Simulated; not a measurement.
# K: phonon dispersion

K in the cubic space group Fm3̄m; a = 6.575 Å. The plot shows phonons computed with PBEsol by density-functional perturbation theory on 4 × 4 × 4 wavevectors (a plane-wave cutoff of 420 eV and 12 × 12 × 12 k-points), at the computed lattice constants. The density of states beside it is slightly smoothed.

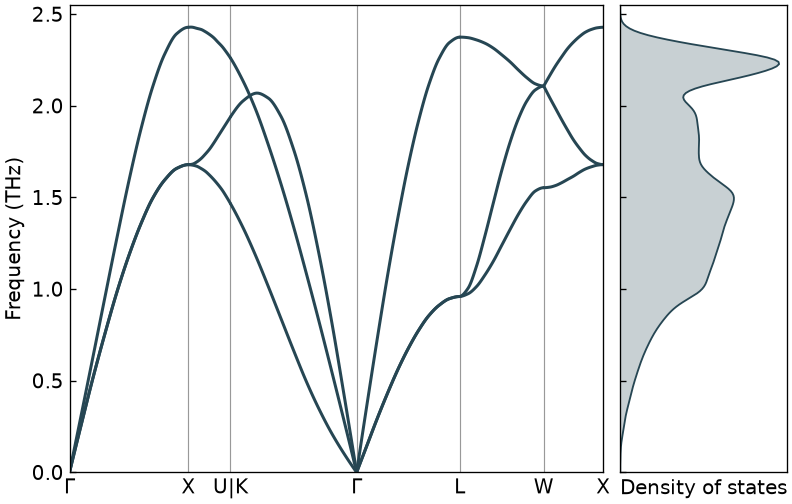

On the lines shown the spectrum ends at 2.43 THz, at X. The slopes of the acoustic branches next to Γ give speeds of sound towards X of 1.7 km/s for the two transverse waves and 2.1 km/s for the longitudinal one. Along Γ–X, for example, the two lowest branches coincide: they are the transverse acoustic pair, which reaches 1.68 THz at X.

| point | frequencies (THz) |
| --- | --- |
| Γ | 0.00 (3×) |
| X | 1.68 (2×), 2.43 |
| U, K | 1.47, 1.94, 2.26 |
| L | 0.96 (2×), 2.37 |
| W | 1.55, 2.11 (2×) |

This is not the usual form of K, which has the space group Im3̄m.

Measured cost: 2.5 min on 4 threads of Intel Xeon 6975P-C (Granite Rapids), shared host (DFPT phonons, PBEsol, K, 1 atom, k-mesh 12×12×12, cutoff 420 eV, q-mesh 4×4×4).
